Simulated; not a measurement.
# CH₆FNSi₂: molecular dynamics (part 1 of 2)

CH₆FNSi₂, computed with RKS BLYP/6-31G*.

The geometry comes from this level: PBE0-D4/def2-TZVP.

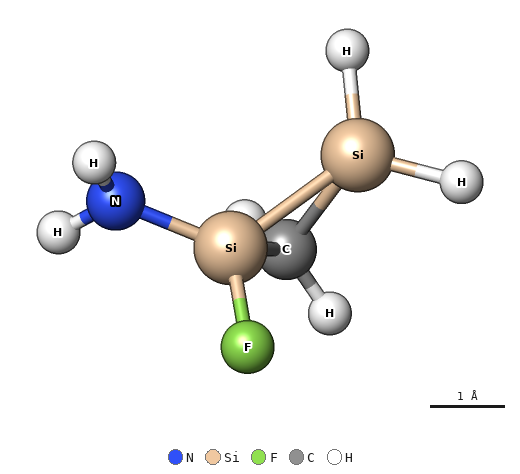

The input geometry (ball-and-stick view, seen at a tilt).

The input:
```yaml
crystal:
  periodic: [false, false, false]
  atoms:
    - {symbol: N, position_ang: [0.442455, 1.754077, 0.852686]}
    - {symbol: Si, position_ang: [0.476326, 0.071867, 0.657489]}
    - {symbol: F, position_ang: [1.108548, -0.728594, 1.893242]}
    - {symbol: C, position_ang: [-1.054869, -0.707162, -0.041581]}
    - {symbol: Si, position_ang: [0.356990, -0.869189, -1.361108]}
    - {symbol: H, position_ang: [1.266978, 2.313403, 0.712170]}
    - {symbol: H, position_ang: [-0.213143, 2.198914, 1.475537]}
    - {symbol: H, position_ang: [-1.372472, -1.663064, 0.374096]}
    - {symbol: H, position_ang: [-1.906737, -0.080162, -0.297623]}
    - {symbol: H, position_ang: [0.182877, -0.083040, -2.606937]}
    - {symbol: H, position_ang: [0.778246, -2.264251, -1.637270]}
basis:
  gaussian: {orbitals: "6-31G*"}
hamiltonian: {xc: {name: BLYP}}
md: {timestep: 1 fs, n_steps: 20, ensemble: nvt_nose_hoover, temperature: 1500, initial_velocities: maxwell_boltzmann, seed: 856}
```

Machine: 4 threads of AMD EPYC, 15 GiB of memory available, shared host.

Run as:
```bash
dft run in.yaml --threads 4 --pin off --events-out ev --progress --plain --max-ram 10444MiB
```

What the program printed:
```
Functional definition: BLYP
  name "BLYP"
  cite "Becke, Phys. Rev. A 38, 3098 (1988) doi:10.1103/PhysRevA.38.3098"
  cite "Lee, Yang & Parr, Phys. Rev. B 37, 785 (1988) doi:10.1103/PhysRevB.37.785"
  parameter beta = 0.0042
  parameter a = 0.04918
  parameter b = 0.132
  parameter c = 0.2533
  parameter d = 0.349
  exchange = b88_x(beta = beta)
  correlation = lyp_c(a = a, b = b, c = c, d = d)
1147 factors; their error is unknown
mean field evaluation 1: about -21079.2248 eV, gradient 8.7e1 eV
mean field evaluation 2: about -21036.8719 eV, gradient 1.4e2 eV
mean field evaluation 4: about -21094.6800 eV, gradient 1.6e1 eV
mean field evaluation 8: about -21095.2223 eV, gradient 2.3e-1 eV
mean field evaluation 16: about -21095.1254 eV, gradient 5.0e-4 eV
mean field -21095.12541635 eV, -775.2315602613 hartree, gradient 2.7e-5 eV, S^2 0.000000; 0 other end points of the search recorded, 0 dependent functions left out
the calculation of the forces begins
reference -21095.12576185 eV, -775.2315729582 hartree; 28, 28 occupied and 67, 67 virtual orbitals, 1147 factors
md step     0: t =     0.00 fs  T =  1500.0 K  F+E_penalty+E_count = -21095.12541635 eV  E_kin = 1.745010 eV  conserved = -21093.38040636 eV  (29 SCF iters)
these checks for a lower state are left out or cut short: starts, cluster_reference, orbital_swaps, neighbouring_geometries, increment
1147 factors; their error is unknown
mean field -21094.95963324 eV, -775.2254678444 hartree, gradient 8.7e-6 eV, S^2 0.000000; 0 other end points of the search recorded, 0 dependent functions left out
[... from here on the field's lines of each further geometry are left out, up to the last ...]
md step     1: t =     1.00 fs  T =  1376.6 K  F+E_penalty+E_count = -21094.95963324 eV  E_kin = 1.601440 eV  conserved = -21093.35819696 eV  (30 SCF iters)
md step     2: t =     2.00 fs  T =  1155.5 K  F+E_penalty+E_count = -21094.67734259 eV  E_kin = 1.344291 eV  conserved = -21093.33308395 eV  (31 SCF iters)
md step     3: t =     3.00 fs  T =  1103.9 K  F+E_penalty+E_count = -21094.62678503 eV  E_kin = 1.284217 eV  conserved = -21093.34268250 eV  (31 SCF iters)
md step     4: t =     4.00 fs  T =  1156.9 K  F+E_penalty+E_count = -21094.70014379 eV  E_kin = 1.345887 eV  conserved = -21093.35452223 eV  (31 SCF iters)
md step     5: t =     5.00 fs  T =  1160.7 K  F+E_penalty+E_count = -21094.70679966 eV  E_kin = 1.350286 eV  conserved = -21093.35699586 eV  (31 SCF iters)
md step     6: t =     6.00 fs  T =  1057.7 K  F+E_penalty+E_count = -21094.58715241 eV  E_kin = 1.230485 eV  conserved = -21093.35741796 eV  (31 SCF iters)
md step     7: t =     7.00 fs  T =   880.4 K  F+E_penalty+E_count = -21094.36555929 eV  E_kin = 1.024223 eV  conserved = -21093.34238779 eV  (31 SCF iters)
md step     8: t =     8.00 fs  T =   807.9 K  F+E_penalty+E_count = -21094.27260669 eV  E_kin = 0.939808 eV  conserved = -21093.33419178 eV  (31 SCF iters)
md step     9: t =     9.00 fs  T =   897.4 K  F+E_penalty+E_count = -21094.40118685 eV  E_kin = 1.043966 eV  conserved = -21093.35905148 eV  (31 SCF iters)
md step    10: t =    10.00 fs  T =   918.1 K  F+E_penalty+E_count = -21094.43024573 eV  E_kin = 1.068072 eV  conserved = -21093.36455462 eV  (30 SCF iters)
md step    11: t =    11.00 fs  T =   791.0 K  F+E_penalty+E_count = -21094.26710199 eV  E_kin = 0.920184 eV  conserved = -21093.34989568 eV  (31 SCF iters)
md step    12: t =    12.00 fs  T =   659.8 K  F+E_penalty+E_count = -21094.10780147 eV  E_kin = 0.767534 eV  conserved = -21093.34383132 eV  (31 SCF iters)
md step    13: t =    13.00 fs  T =   627.9 K  F+E_penalty+E_count = -21094.06688811 eV  E_kin = 0.730514 eV  conserved = -21093.34054356 eV  (31 SCF iters)
md step    14: t =    14.00 fs  T =   709.5 K  F+E_penalty+E_count = -21094.17022788 eV  E_kin = 0.825433 eV  conserved = -21093.34968481 eV  (31 SCF iters)
md step    15: t =    15.00 fs  T =   793.1 K  F+E_penalty+E_count = -21094.27803069 eV  E_kin = 0.922615 eV  conserved = -21093.36120769 eV  (31 SCF iters)
md step    16: t =    16.00 fs  T =   751.5 K  F+E_penalty+E_count = -21094.22461609 eV  E_kin = 0.874193 eV  conserved = -21093.35722846 eV  (31 SCF iters)
md step    17: t =    17.00 fs  T =   641.2 K  F+E_penalty+E_count = -21094.07917905 eV  E_kin = 0.745960 eV  conserved = -21093.34102031 eV  (31 SCF iters)
md step    18: t =    18.00 fs  T =   609.3 K  F+E_penalty+E_count = -21094.05011189 eV  E_kin = 0.708820 eV  conserved = -21093.35007238 eV  (32 SCF iters)
md step    19: t =    19.00 fs  T =   595.6 K  F+E_penalty+E_count = -21094.03957757 eV  E_kin = 0.692897 eV  conserved = -21093.35648979 eV  (31 SCF iters)
the calculation of the forces begins
reference -21093.97312151 eV, -775.1892142068 hartree; 28, 28 occupied and 67, 67 virtual orbitals, 1147 factors
1147 factors; their error is unknown
mean field evaluation 192: about -21094.0751 eV, gradient 2.4e-1 eV
mean field -21093.97276630 eV, -775.1892011532 hartree, gradient 1.7e-5 eV, S^2 0.000000; 1 other end points of the search recorded, 0 dependent functions left out
the calculation of the forces begins
reference -21093.97312151 eV, -775.1892142068 hartree; 28, 28 occupied and 67, 67 virtual orbitals, 1147 factors
md step    20: t =    20.00 fs  T =   552.3 K  F+E_penalty+E_count = -21093.97276630 eV  E_kin = 0.642460 eV  conserved = -21093.34117665 eV  (32 SCF iters)
```

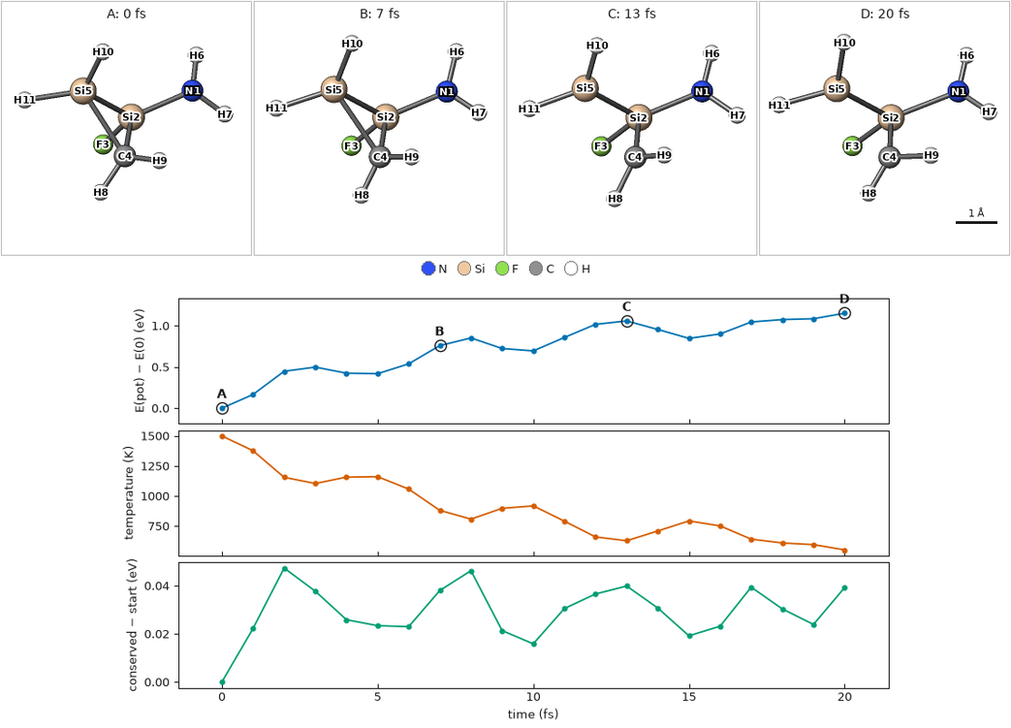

Frames of the molecular dynamics (ball-and-stick, seen at an oblique angle) above the curves, on which the letters mark them. The trajectory kept here has 21 frames over 20 fs. The temperature starts at 1500 K, ranges from 552 to 1500 K and averages 695 K over the second half. The potential energy ends 1.153 eV above its first value. The conserved quantity stays within 0.047 eV. After an unweighted best fit of the last frame on the first, the root-mean-square displacement is 0.30 Å.

```
Total energy: -21093.97312151 eV, -775.1892142068 hartree
Atom 0 at     0.307826     1.915133     0.842192 Å, force    -3.444304    -3.891297     1.642978 eV/Å
Atom 1 at     0.497369     0.113894     0.743326 Å, force     0.127683    -0.435537    -0.762838 eV/Å
Atom 2 at     1.216848    -0.927545     1.936966 Å, force    -0.972180     1.912952    -1.282594 eV/Å
Atom 3 at    -1.139707    -0.552367     0.033473 Å, force     0.711733     3.017632    -1.708932 eV/Å
Atom 4 at     0.393748    -0.942283    -1.469434 Å, force    -0.342373     1.284454     0.847893 eV/Å
Atom 5 at     0.943601     2.539736     0.518127 Å, force     2.658623     2.480710    -1.209218 eV/Å
Atom 6 at    -0.680215     2.292705     0.890582 Å, force     1.372343    -0.533403     0.016320 eV/Å
Atom 7 at    -1.565163    -1.442286     0.377349 Å, force    -1.034749    -1.625349     0.587288 eV/Å
Atom 8 at    -1.913208     0.310684    -0.228348 Å, force     1.280961    -1.796328     0.413486 eV/Å
Atom 9 at     0.414495    -0.355866    -2.967216 Å, force    -0.204489    -0.370827     1.439194 eV/Å
Atom 10 at     0.766264    -2.390304    -1.516504 Å, force    -0.153249    -0.043006     0.016423 eV/Å
Dipole moment:    -0.282490     0.441345    -0.192779 e Å
```

Trajectory as extended XYZ (Å, eV, eV/Å), 19 of the 21 frames kept, from step=0 to step=20:
```
11
Properties=species:S:1:pos:R:3:forces:R:3 step=0 time_fs=0.0 energy=-21095.12542 temperature=1500.0
N     0.4425    1.7541    0.8527   -0.1237   0.3573  -0.2865
Si    0.4763    0.0719    0.6575   -0.0912   0.0215  -0.4254
F     1.1085   -0.7286    1.8932    0.5537  -0.6496   0.9745
C    -1.0549   -0.7072   -0.0416   -0.3516  -0.0450   0.0714
Si    0.3570   -0.8692   -1.3611    0.3013  -0.0890  -0.4515
H     1.2670    2.3134    0.7122    0.5093   0.3528  -0.0639
H    -0.2131    2.1989    1.4755   -0.4004   0.2719   0.3957
H    -1.3725   -1.6631    0.3741   -0.1430  -0.2909   0.1301
H    -1.9067   -0.0802   -0.2976   -0.3051   0.1762  -0.0761
H     0.1829   -0.0830   -2.6069   -0.0143   0.1019  -0.2026
H     0.7782   -2.2643   -1.6373    0.0650  -0.2072  -0.0658
11
Properties=species:S:1:pos:R:3:forces:R:3 step=1 time_fs=1.0 energy=-21094.95963 temperature=1376.6
N     0.4407    1.7548    0.8481   -3.1983   0.4173   1.4117
Si    0.4755    0.0795    0.6627    0.0603  -0.4939  -0.3187
F     1.1166   -0.7430    1.8991    0.3131  -0.3436   0.5666
C    -1.0584   -0.6928   -0.0347    0.7397  -2.1550   0.8604
Si    0.3586   -0.8738   -1.3710    0.1573   0.4337  -0.4681
H     1.2160    2.3159    0.6988    2.0869   1.5111  -0.3609
H    -0.2793    2.2326    1.4761    1.1328  -0.7695  -0.9542
H    -1.4089   -1.6721    0.4088    0.3286   0.7121  -0.3869
H    -1.8741   -0.1139   -0.3204   -1.7614   1.3318  -0.5056
H     0.2070   -0.0621   -2.6509    0.0115  -0.2996   0.3409
H     0.7690   -2.2716   -1.5923    0.1296  -0.3444  -0.1852
11
Properties=species:S:1:pos:R:3:forces:R:3 step=2 time_fs=2.0 energy=-21094.67734 temperature=1155.5
N     0.4367    1.7558    0.8445   -4.4325   0.7169   2.1709
Si    0.4746    0.0869    0.6679    0.2126  -0.9745  -0.2268
F     1.1248   -0.7576    1.9053    0.0832  -0.0443   0.1841
C    -1.0614   -0.6802   -0.0272    1.3423  -3.3604   1.3893
Si    0.3603   -0.8782   -1.3810    0.0822   0.7813  -0.4073
H     1.1850    2.3328    0.6819    2.5161   1.9130  -0.4852
H    -0.3346    2.2590    1.4676    1.9623  -1.3094  -1.5366
H    -1.4422   -1.6742    0.4399    0.6596   1.2985  -0.7314
H    -1.8584   -0.1350   -0.3480   -2.6018   1.9848  -0.8270
H     0.2312   -0.0440   -2.6915    0.0073  -0.6123   0.7498
H     0.7609   -2.2823   -1.5491    0.1686  -0.3934  -0.2798
11
Properties=species:S:1:pos:R:3:forces:R:3 step=3 time_fs=3.0 energy=-21094.62679 temperature=1103.9
N     0.4297    1.7573    0.8423   -3.5726   1.8840   2.0871
Si    0.4739    0.0940    0.6729    0.3798  -1.4100  -0.1669
F     1.1331   -0.7722    1.9116   -0.1264   0.2394  -0.1598
C    -1.0633   -0.6703   -0.0186    0.6751  -3.2177   1.2155
Si    0.3620   -0.8823   -1.3912    0.0726   0.9288  -0.2506
H     1.1781    2.3681    0.6604    1.4002   1.0544  -0.2631
H    -0.3711    2.2728    1.4443    2.2240  -1.4727  -1.6157
H    -1.4692   -1.6640    0.4639    0.8340   1.4916  -0.8967
H    -1.8676   -0.1370   -0.3835   -2.0433   1.6632  -0.6072
H     0.2555   -0.0317   -2.7250   -0.0196  -0.8253   1.0111
H     0.7545   -2.2967   -1.5086    0.1761  -0.3356  -0.3537
11
Properties=species:S:1:pos:R:3:forces:R:3 step=4 time_fs=4.0 energy=-21094.70014 temperature=1156.9
N     0.4202    1.7601    0.8416   -1.8379   3.1593   1.4946
Si    0.4733    0.1006    0.6779    0.5572  -1.7738  -0.1478
F     1.1412   -0.7867    1.9178   -0.3118   0.5034  -0.4584
C    -1.0646   -0.6630   -0.0090   -0.7104  -2.2031   0.4231
Si    0.3637   -0.8862   -1.4014    0.1053   0.8982   0.0041
H     1.1846    2.4134    0.6364   -0.1202  -0.2725   0.1199
H    -0.3863    2.2725    1.4056    1.9979  -1.3219  -1.3399
H    -1.4882   -1.6394    0.4794    0.8530   1.3453  -0.8958
H    -1.8963   -0.1231   -0.4248   -0.6271   0.7922   0.0781
H     0.2796   -0.0274   -2.7488   -0.0605  -0.9438   1.1368
H     0.7497   -2.3144   -1.4715    0.1545  -0.1832  -0.4146
11
Properties=species:S:1:pos:R:3:forces:R:3 step=6 time_fs=6.0 energy=-21094.58715 temperature=1057.7
N     0.3987    1.7725    0.8427    2.1769   2.9526  -0.6033
Si    0.4726    0.1119    0.6877    0.8379  -2.1883  -0.2039
F     1.1571   -0.8148    1.9294   -0.6126   0.9673  -0.9239
C    -1.0699   -0.6527    0.0105   -2.1146   0.3563  -1.5060
Si    0.3673   -0.8930   -1.4218    0.1918   0.4762   0.7962
H     1.1843    2.4868    0.5948   -1.5787  -1.7522   0.6017
H    -0.3676    2.2392    1.2959   -0.5870   0.2910   0.3981
H    -1.5032   -1.5564    0.4863    0.3400   0.0114  -0.3417
H    -1.9595   -0.0800   -0.4984    1.4331  -0.4472   1.2788
H     0.3256   -0.0461   -2.7638   -0.1566  -0.9148   1.0207
H     0.7443   -2.3529   -1.4096    0.0698   0.2478  -0.5168
```

Cost: the run behind this (11 atoms in its input) took 8.5 s on 4 threads of AMD EPYC 9R45. The machine was shared, so the time is rough. The program was a development build.
